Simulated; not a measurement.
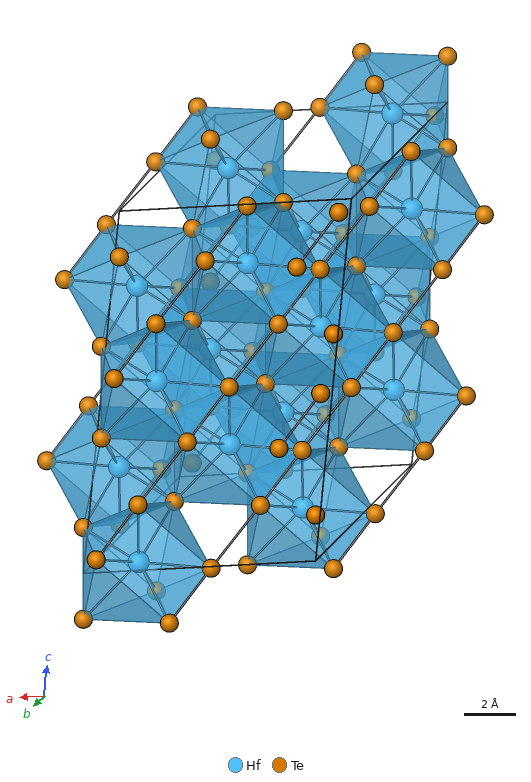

The structure as given in the input (polyhedral view of the cell of the calculation, seen at an oblique angle; polyhedra are completed across the faces of the cell). An atom can appear more than once, as a periodic image.

## HfTe3: single-point calculation

HfTe3 (64 atoms in the cell), computed with DFT PBE, scalar-relativistic, plane waves, PAW, no spin polarisation.

The structure derives from a Materials Project entry.

What the program printed:
```
Engine: dft, x86_64-unknown-linux-gnu
Pseudopotentials: kind: paw
Pseudopotential: Hf, paw, valence charge 26, recommended cutoff 420 eV (normal), Hf.paw
Pseudopotential: Te, paw, valence charge 16, recommended cutoff 420 eV (normal), Te.paw
Functional definition: PBE
  parameter kappa = 0.804
  parameter beta = 0.06672455060314922
  exchange = pbe_x(kappa = kappa, mu = beta*pi^2/3)
  correlation = pbe_c(beta = beta)
Crystal: 64 atoms, lattice volume = 1956.553 Å³
Basis set: ecut = 420 eV, 38223 PW (Γ), exchange–correlation on 160×180×192 points (8 copies of the dense FFT grid, shifted against one another)
Bands: 711, of which v1, the nominal top of the filled ones, is band 592 counted from 1 (591 counted from 0)
Symmetry: 16 space group operations
Space group: P21/m (ITA 11), of the structure as read, at distance tolerance 1.3e-4 Å
k-points: 1
Non-local potential: Hf, projectors of the file, l = 0: 3, l = 1: 2, l = 2: 2, l = 3: 3
Non-local potential: Te, projectors of the file, l = 0: 2, l = 1: 2, l = 2: 2, l = 3: 2
PAW form: soft (Blöchl's): semilocal exchange-correlation on the pseudo side does not see the compensation charge
PAW one-centre angular grid: Hf, 590 points (default); XC on 64 Gauss nodes
PAW one-centre angular grid: Te, 590 points (default); XC on 64 Gauss nodes
Initial density: superposition of atomic densities (neutral atoms: chi_scale 0, normalization atom), corrected by the library's trained network
Initial wavefunctions: pseudopotential atomic-orbital guess
Functional: x = pbe(κ = 0.804, μ = 0.2195149727645171), c = pbe(β = 0.06672455060314922)
SCF iter   1: F=—  HF=-586618.333853 eV  |F-HF|=—  |Δ(HF+E_count)|=         —  Δρ=3.69e-3  dr2=1.07e0  ethr=1.77e-3  ⟨swp⟩=6.0  Hψ=2596  notcnv=0  defer=2
preconditioner: auto → LDOS  [metal: Δε(μ)=0.037 eV  Ē_g=10.967 eV  σ=0.050 eV  W_gap=0.38  n_scr=526 (ndim 8)  ℏωp=20.1 eV  f_vac=0.079  D(μ)=80.05/eV (n_scr^D=664)  β→1.0]
SCF iter   2: F=—  HF=-586618.237463 eV  |F-HF|=—  |Δ(HF+E_count)|=   9.64e-2  Δρ=2.38e-3  dr2=1.76e-1  ethr=9.04e-5  ⟨swp⟩=2.0  Hψ=1114  notcnv=0  defer=111
SCF iter   3: F=—  HF=-586618.222819 eV  |F-HF|=—  |Δ(HF+E_count)|=   1.46e-2  Δρ=1.29e-3  dr2=1.15e-1  ethr=1.48e-5  ⟨swp⟩=2.0  Hψ=1184  notcnv=0  defer=111
SCF iter   4: F=—  HF=-586618.202032 eV  |F-HF|=—  |Δ(HF+E_count)|=   2.08e-2  Δρ=4.72e-4  dr2=1.02e-2  ethr=9.69e-6  ⟨swp⟩=2.0  Hψ=1178  notcnv=0  defer=111
SCF iter   5: F=—  HF=-586618.200880 eV  |F-HF|=—  |Δ(HF+E_count)|=   1.15e-3  Δρ=1.58e-4  dr2=5.59e-4  ethr=8.63e-7  ⟨swp⟩=2.0  Hψ=1150  notcnv=0  defer=111
SCF iter   6: F=—  HF=-586618.200402 eV  |F-HF|=—  |Δ(HF+E_count)|=   4.79e-4  Δρ=7.70e-5  dr2=2.71e-4  ethr=4.72e-8  ⟨swp⟩=2.0  Hψ=1179  notcnv=0  defer=111
SCF iter   7: F=—  HF=-586618.200491 eV  |F-HF|=—  |Δ(HF+E_count)|=   8.96e-5  Δρ=2.36e-5  dr2=2.50e-5  ethr=2.29e-8  ⟨swp⟩=2.0  Hψ=1178  notcnv=0  defer=111
SCF iter   8: F=—  HF=-586618.201291 eV  |F-HF|=—  |Δ(HF+E_count)|=   7.99e-4  Δρ=8.20e-6  dr2=2.57e-6  ethr=2.11e-9  ⟨swp⟩=2.0  Hψ=1094  notcnv=0  defer=111
SCF iter   9: F=—  HF=-586618.201291 eV  |F-HF|=—  |Δ(HF+E_count)|=   3.97e-7  Δρ=3.23e-6  dr2=4.38e-7  ethr=2.17e-10  ⟨swp⟩=2.0  Hψ=889  notcnv=0  defer=111
SCF iter  10: F=—  HF=-586618.201291 eV  |F-HF|=—  |Δ(HF+E_count)|=   5.26e-8  Δρ=2.24e-6  dr2=1.78e-7  ethr=8.45e-12  ⟨swp⟩=12.0  Hψ=3893  notcnv=0
SCF iter  11: F=—  HF=-586618.201291 eV  |F-HF|=—  |Δ(HF+E_count)|=   3.02e-8  Δρ=1.61e-6  dr2=1.07e-7  ethr=8.45e-12  ⟨swp⟩=4.0  Hψ=2013  notcnv=0
SCF iter  12: F=-586618.201291 eV  HF=-586618.201291 eV  |F-HF|=2.58e-8  |Δ(HF+E_count)|=   9.66e-9  Δρ=9.42e-7  dr2=3.35e-8  ethr=8.45e-12  ⟨swp⟩=3.0  Hψ=1903  notcnv=0
SCF 1 converged in 12 iterations: F = -586618.201291 eV  dr2 = 3.35e-8
  greatest PAW one-centre occupation: 0.998 electrons in one spin orbital (limit 2), on the Hf atom at site 15 (counted from 0), in its partial waves of l = 3
```

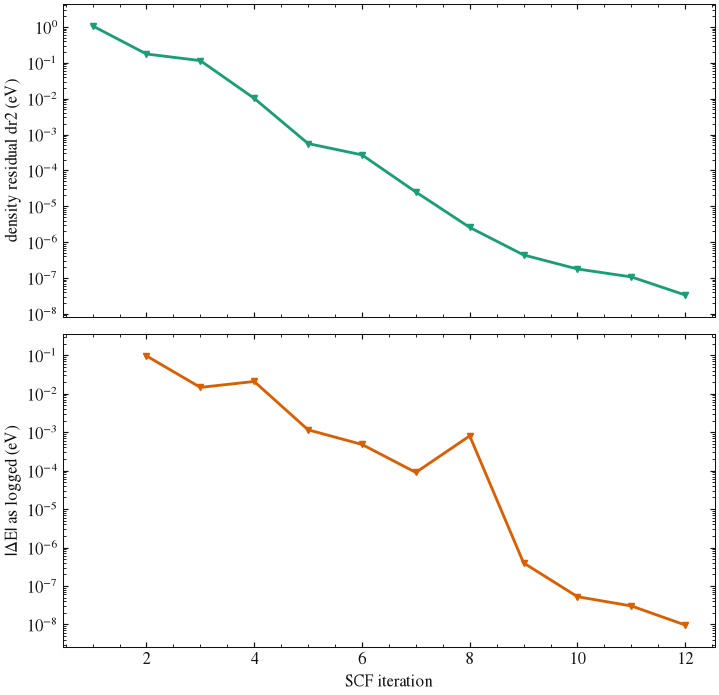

Convergence of the self-consistent field: density residual dr2 and size of the energy change against the SCF iteration. The residual falls at every step.

```
SCF converged after 12 iterations
Free energy (F): -586618.201291 eV
Harris-Foulkes:  -586618.201291 eV  (|F-HF|=2.58e-8)
Internal energy: -586618.082141 eV  (E = F + TS)
E sigma→0 (E₀):  -586618.141716 eV
Entropy (-TS):   -0.119150 eV (-1.862 meV/atom)
Fermi energy:    10.712827 eV
--- Per-component energies (eV) ---
  E_band       = -14416.212928
  E_kinetic    = 15406.365346
  E_local      = -189973.302286  (includes V_loc(G=0)·N_el)
  E_nonlocal   = -34802.860529
  E_hartree    = 99807.739473
  E_xc         = -10756.547843
  E_vxc        = -9247.448894  (∫ρ·V_xc dr)
  E_paw        = -334613.248812  (= ΣΔE_a)
  E_vpaw       = 4585.568716  (= ΣTr[D̂ρ^β])
  E_aug_tail   = -0.008690  (compensation charges beyond the density's cutoff)
  E_ewald      = -131686.218799
  E_smearing   = -0.119150  (= −TS)
  E_closure    = 0.000000  (closes the sum)
  Σ components = -586618.201291   (vs F -586618.201291, Δ=0.00e0)
--- Forces (eV/Å), atoms counted from 1 ---
  atom   1  Hf    -0.02360321     0.00582028     0.53992227
  atom   2  Hf    -0.02360321     0.00582028     0.53992227
  atom   3  Hf    -0.02360321     0.00582028     0.53992227
  atom   4  Hf    -0.02360321     0.00582028     0.53992227
  atom   5  Hf    -0.02360321     0.00582028     0.53992227
  atom   6  Hf    -0.02360321     0.00582028     0.53992227
  atom   7  Hf    -0.02360321     0.00582028     0.53992227
  atom   8  Hf    -0.02360321     0.00582028     0.53992227
  atom   9  Hf     0.02360321    -0.00582028    -0.53992227
  atom  10  Hf     0.02360321    -0.00582028    -0.53992227
  atom  11  Hf     0.02360321    -0.00582028    -0.53992227
  atom  12  Hf     0.02360321    -0.00582028    -0.53992227
  atom  13  Hf     0.02360321    -0.00582028    -0.53992227
  atom  14  Hf     0.02360321    -0.00582028    -0.53992227
  atom  15  Hf     0.02360321    -0.00582028    -0.53992227
  atom  16  Hf     0.02360321    -0.00582028    -0.53992227
  atom  17  Te    -0.65672664    -0.01880889     0.10224605
  atom  18  Te    -0.65672664    -0.01880889     0.10224605
  atom  19  Te    -0.65672664    -0.01880889     0.10224605
  atom  20  Te    -0.65672664    -0.01880889     0.10224605
  atom  21  Te    -0.65672664    -0.01880889     0.10224605
  atom  22  Te    -0.65672664    -0.01880889     0.10224605
  atom  23  Te    -0.65672664    -0.01880889     0.10224605
  atom  24  Te    -0.65672664    -0.01880889     0.10224605
  atom  25  Te     0.65672664     0.01880889    -0.10224605
  atom  26  Te     0.65672664     0.01880889    -0.10224605
  atom  27  Te     0.65672664     0.01880889    -0.10224605
  atom  28  Te     0.65672664     0.01880889    -0.10224605
  atom  29  Te     0.65672664     0.01880889    -0.10224605
  atom  30  Te     0.65672664     0.01880889    -0.10224605
  atom  31  Te     0.65672664     0.01880889    -0.10224605
  atom  32  Te     0.65672664     0.01880889    -0.10224605
  atom  33  Te     0.05193423     0.03813563     0.30276555
  atom  34  Te     0.05193423     0.03813563     0.30276555
  atom  35  Te     0.05193423     0.03813563     0.30276555
  atom  36  Te     0.05193423     0.03813563     0.30276555
  atom  37  Te     0.05193423     0.03813563     0.30276555
  atom  38  Te     0.05193423     0.03813563     0.30276555
  atom  39  Te     0.05193423     0.03813563     0.30276555
  atom  40  Te     0.05193423     0.03813563     0.30276555
  atom  41  Te    -0.05193423    -0.03813563    -0.30276555
  atom  42  Te    -0.05193423    -0.03813563    -0.30276555
  atom  43  Te    -0.05193423    -0.03813563    -0.30276555
  atom  44  Te    -0.05193423    -0.03813563    -0.30276555
  atom  45  Te    -0.05193423    -0.03813563    -0.30276555
  atom  46  Te    -0.05193423    -0.03813563    -0.30276555
  atom  47  Te    -0.05193423    -0.03813563    -0.30276555
  atom  48  Te    -0.05193423    -0.03813563    -0.30276555
  atom  49  Te     0.62558727    -0.01152488     0.13800821
  atom  50  Te     0.62558727    -0.01152488     0.13800821
  atom  51  Te     0.62558727    -0.01152488     0.13800821
  atom  52  Te     0.62558727    -0.01152488     0.13800821
  atom  53  Te     0.62558727    -0.01152488     0.13800821
  atom  54  Te     0.62558727    -0.01152488     0.13800821
  atom  55  Te     0.62558727    -0.01152488     0.13800821
  atom  56  Te     0.62558727    -0.01152488     0.13800821
  atom  57  Te    -0.62558727     0.01152488    -0.13800821
  atom  58  Te    -0.62558727     0.01152488    -0.13800821
  atom  59  Te    -0.62558727     0.01152488    -0.13800821
  atom  60  Te    -0.62558727     0.01152488    -0.13800821
  atom  61  Te    -0.62558727     0.01152488    -0.13800821
  atom  62  Te    -0.62558727     0.01152488    -0.13800821
  atom  63  Te    -0.62558727     0.01152488    -0.13800821
  atom  64  Te    -0.62558727     0.01152488    -0.13800821
  max |Σ_I F_I| component: 1.33e-15 eV/Å
--- Band table (eV) ---
  k-point 0: bands = ["-51.8816", "-51.8816", "-51.8816", "-51.8815", "-51.8812", "-51.8812", "-51.8812", "-51.8812", "-51.8812", "-51.8812", ... 501 levels left out ..., "7.5954", "7.6882", "7.7871", "7.7901", "7.8359", "7.8359", "7.9780", "7.9780", "8.1885", "8.1885", "8.2597", "8.2602", "8.2647", "8.2647", "8.3142", "8.3368", "8.3559", "8.3566", "8.3918", "8.3918", "8.4358", "8.4597", "8.5067", "8.5067", "8.5469", "8.5469", "8.5496", "8.6104", "8.6237",
      "8.6246", "8.6380", "8.6835", "8.6838", "8.8097", "8.8097", "8.8491", "8.9155", "8.9155", "9.0234", "9.0379", "9.0383", "9.1104", "9.1342", "9.1342", "9.1670", "9.1672", "9.2467", "9.2467", "9.3108", "9.3163", "9.3166", "9.3653", "9.3749", "9.3749", "9.3999", "9.3999", "9.4297", "9.4760", "9.5241", "9.5241", "9.6254", "9.6312", "9.6317", "9.6392", "9.6392", "9.7592", "9.7592", "9.8285", "9.8285",
      "9.9496", "9.9526", "9.9526", "9.9583", "9.9583", "10.0116", "10.2849", "10.3849", "10.4208", "10.4338", "10.6979", "10.7178", "10.7180", "10.7249", "10.7616", "10.8857", "11.1886", "11.5838", "11.5973", "11.6808", "12.2805", "12.2805", "12.3221", "12.3221", "12.4009", "12.4009", "12.4790", "12.4790", "12.4902", "12.5002", "12.5002", "12.5909", "12.6724", "12.6734", "12.6950", "12.6964", "12.7367", "12.7367", "12.7695", "12.8595",
      "12.8595", "12.8608", "12.8608", "12.9628", "12.9628", "13.0032", "13.0226", "13.0233", "13.0277", "13.0277", "13.1391", "13.1391", "13.1511", "13.1511", "13.1563", "13.1701", "13.1708", "13.2437", "13.2437", "13.3982", "13.3982", "13.5069", "13.5086", "13.5630", "13.5673", "13.5674", "13.6567", "13.6702", "13.6746", "13.6746", "13.7952", "13.7952", "13.8104", "13.8553", "13.8559", "13.9094", "13.9094", "13.9284", "13.9284", "13.9399",
      "14.0314", "14.0316", "14.1468", "14.1598", "14.1646", "14.2908", "14.2908", "14.2955", "14.3318", "14.3318", "14.4101", "14.4101", "14.4479", "14.5097", "14.6945", "14.7806", "14.7806", "14.8026", "14.8079", "14.8079", "14.9066", "14.9066", "14.9795", "14.9795", "15.1352", "15.1352", "15.1367", "15.1374", "15.2033", "15.2268", "15.2276", "15.2394", "15.2394", "15.2962", "15.3416", "15.3569", "15.3569", "15.5311", "15.5431", "15.6390",
      "15.6391", "15.6508", "15.6508", "15.6581", "15.6589", "15.6594", "15.6600", "15.8563", "16.1192", "16.2600", "16.3646"]
```

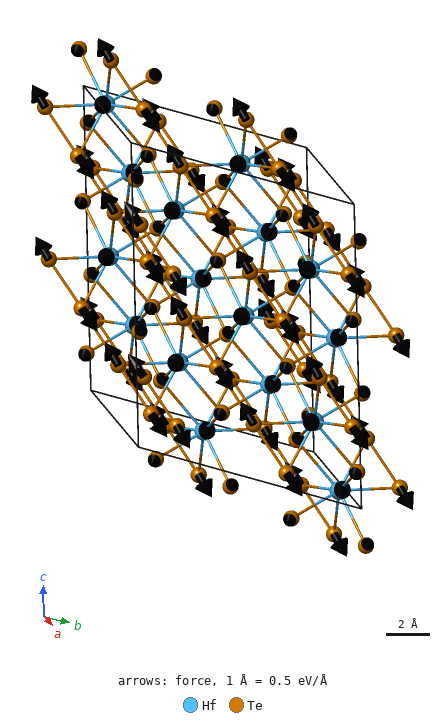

Forces on the atoms as black arrows (ball-and-stick view of the cell of the calculation, seen slightly off an axis; bonded neighbours outside the cell are drawn too). The largest act on Te17, Te18, Te19, Te20, Te21, Te22 and 10 more (0.66 eV/Å); Te49, Te50, Te51, Te52, Te53, Te54 and 10 more (0.64 eV/Å); all 16 Hf atoms (0.54 eV/Å); Te33, Te34, Te35, Te36, Te37, Te38 and 10 more (0.31 eV/Å). Atoms are counted from 1 in the order of the input and aren't labelled in the picture. 

The run was set up as follows.

Input:
```yaml
crystal:
  lattice:
    - [-4.527647, 3.984508, -10.321598]
    - [-7.365859, 3.984508, 10.321598]
    - [11.893506, 7.969015, 1.0e-06]
  atoms:
    - { symbol: Hf, position: [0.786174, 0.945199, 0.009314] }
    - { symbol: Hf, position: [0.286174, 0.445199, 0.009314] }
    - { symbol: Hf, position: [0.036174, 0.195199, 0.259314] }
    - { symbol: Hf, position: [0.536174, 0.695199, 0.259314] }
    - { symbol: Hf, position: [0.286174, 0.445199, 0.509314] }
    - { symbol: Hf, position: [0.786174, 0.945199, 0.509314] }
    - { symbol: Hf, position: [0.536174, 0.695199, 0.759314] }
    - { symbol: Hf, position: [0.036174, 0.195199, 0.759314] }
    - { symbol: Hf, position: [0.963826, 0.804801, 0.240686] }
    - { symbol: Hf, position: [0.463826, 0.304801, 0.240686] }
    - { symbol: Hf, position: [0.213826, 0.054801, 0.490686] }
    - { symbol: Hf, position: [0.713826, 0.554801, 0.490686] }
    - { symbol: Hf, position: [0.463826, 0.304801, 0.740686] }
    - { symbol: Hf, position: [0.963826, 0.804801, 0.740686] }
    - { symbol: Hf, position: [0.713826, 0.554801, 0.990686] }
    - { symbol: Hf, position: [0.213826, 0.054801, 0.990686] }
    - { symbol: Te, position: [0.987851, 0.667825, 0.047162] }
    - { symbol: Te, position: [0.487851, 0.167825, 0.047162] }
    - { symbol: Te, position: [0.237851, 0.917825, 0.297162] }
    - { symbol: Te, position: [0.737851, 0.417825, 0.297162] }
    - { symbol: Te, position: [0.487851, 0.167825, 0.547162] }
    - { symbol: Te, position: [0.987851, 0.667825, 0.547162] }
    - { symbol: Te, position: [0.737851, 0.417825, 0.797162] }
    - { symbol: Te, position: [0.237851, 0.917825, 0.797162] }
    - { symbol: Te, position: [0.762149, 0.082175, 0.202838] }
    - { symbol: Te, position: [0.262149, 0.582175, 0.202838] }
    - { symbol: Te, position: [0.012149, 0.332175, 0.452838] }
    - { symbol: Te, position: [0.512149, 0.832175, 0.452838] }
    - { symbol: Te, position: [0.262149, 0.582175, 0.702838] }
    - { symbol: Te, position: [0.762149, 0.082175, 0.702838] }
    - { symbol: Te, position: [0.512149, 0.832175, 0.952838] }
    - { symbol: Te, position: [0.012149, 0.332175, 0.952838] }
    - { symbol: Te, position: [0.722079, 0.771609, 0.128156] }
    - { symbol: Te, position: [0.222079, 0.271609, 0.128156] }
    - { symbol: Te, position: [0.972079, 0.021609, 0.378156] }
    - { symbol: Te, position: [0.472079, 0.521609, 0.378156] }
    - { symbol: Te, position: [0.222079, 0.271609, 0.628156] }
    - { symbol: Te, position: [0.722079, 0.771609, 0.628156] }
    - { symbol: Te, position: [0.472079, 0.521609, 0.878156] }
    - { symbol: Te, position: [0.972079, 0.021609, 0.878156] }
    - { symbol: Te, position: [0.027921, 0.978391, 0.121844] }
    - { symbol: Te, position: [0.527921, 0.478391, 0.121844] }
    - { symbol: Te, position: [0.277921, 0.228391, 0.371844] }
    - { symbol: Te, position: [0.777921, 0.728391, 0.371844] }
    - { symbol: Te, position: [0.527921, 0.478391, 0.621844] }
    - { symbol: Te, position: [0.027921, 0.978391, 0.621844] }
    - { symbol: Te, position: [0.777921, 0.728391, 0.871844] }
    - { symbol: Te, position: [0.277921, 0.228391, 0.871844] }
    - { symbol: Te, position: [0.875246, 0.548576, 0.163089] }
    - { symbol: Te, position: [0.375246, 0.048576, 0.163089] }
    - { symbol: Te, position: [0.125246, 0.798576, 0.413089] }
    - { symbol: Te, position: [0.625246, 0.298576, 0.413089] }
    - { symbol: Te, position: [0.375246, 0.048576, 0.663089] }
    - { symbol: Te, position: [0.875246, 0.548576, 0.663089] }
    - { symbol: Te, position: [0.625246, 0.298576, 0.913089] }
    - { symbol: Te, position: [0.125246, 0.798576, 0.913089] }
    - { symbol: Te, position: [0.874754, 0.201424, 0.086911] }
    - { symbol: Te, position: [0.374754, 0.701424, 0.086911] }
    - { symbol: Te, position: [0.124754, 0.451424, 0.336911] }
    - { symbol: Te, position: [0.624754, 0.951424, 0.336911] }
    - { symbol: Te, position: [0.374754, 0.701424, 0.586911] }
    - { symbol: Te, position: [0.874754, 0.201424, 0.586911] }
    - { symbol: Te, position: [0.624754, 0.951424, 0.836911] }
    - { symbol: Te, position: [0.124754, 0.451424, 0.836911] }
basis:
  ecutwfc: 420
  fft_grid_basis: typed
kpoints:
  mp_grid: { grid: [1, 1, 1] }
hamiltonian:
  xc: pbe
  pseudopotentials: { kind: paw }
scf:
  occupations: { method: gaussian, width: 0.05 }
output:
  forces: true
  stress: false
  eigenvalues: true
  bader: false
  write_density: true
  volumetric_format: npy
```

Command:
```bash
dft run input.yaml --threads 8 --pin off --max-ram 16384MiB --backend cpu --events-out ev --progress --plain --runs-dir out
```

Results in brief:

- outcome: converged
- space group (tolerance 0.01 Å): P2₁/m (11)
- electrons treated: 1184
- free energy: −586618.2013 eV
- Fermi energy: 10.713 eV
- gap on the k-point mesh: none (metallic)
- largest force (length of the vector): 0.665 eV/Å
- hardware: 8 threads of Intel Xeon (Sapphire Rapids), 32 GiB of memory available, shared host
- wall time: 16 s (CPU time 2 min)
- peak memory: 3.6 GiB

Spin–orbit coupling is left out, which matters for Hf. The k-point mesh is coarse for a cell of this size, so the results may not be converged.
